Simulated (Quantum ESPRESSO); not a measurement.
# Counting the atoms in a cell of GaCuSe₂

GaCuSe₂ (space group I4̄2d, No. 122), a = 5.663 Å and c = 11.244 Å. The picture shows the structure after relaxing cell and atoms with PBE in Quantum ESPRESSO.

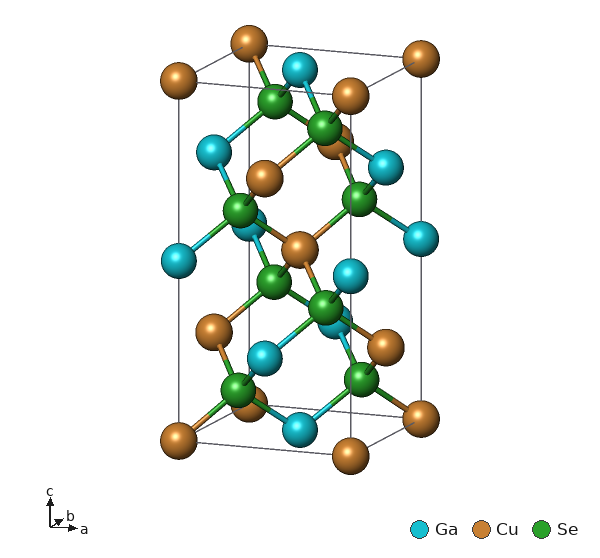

The picture shows more atoms than one cell owns: a corner is shared by eight cells, an edge by four and a face by two. That gives:

| element | place | drawn | share of each | atoms |
| --- | --- | --- | --- | --- |
| Ga | on an edge | 4 | 1/4 | 1 |
| Ga | on a face | 6 | 1/2 | 3 |
| Cu | at a corner | 8 | 1/8 | 1 |
| Cu | on a face | 4 | 1/2 | 2 |
| Cu | inside | 1 | 1 | 1 |
| Se | inside | 8 | 1 | 8 |

So the cell holds 4 Ga, 4 Cu and 8 Se, which is four formula units of GaCuSe₂.

Its volume is 360.60 Å³ and the atoms in it weigh 1164.84 u, so the density is 1164.84 × 1.6605 / 360.60 = 5.36 g/cm³.

Cost of the run (Quantum ESPRESSO's pw.x, cell relaxation, PBE, GaCuSe2, 8 atoms, k-mesh 6×6×6, cutoff 612.3 eV): 18 min of wall time on 4 MPI ranks of Arm Neoverse V2, shared host.

[This study's Quantum ESPRESSO runs used version 7.5.]
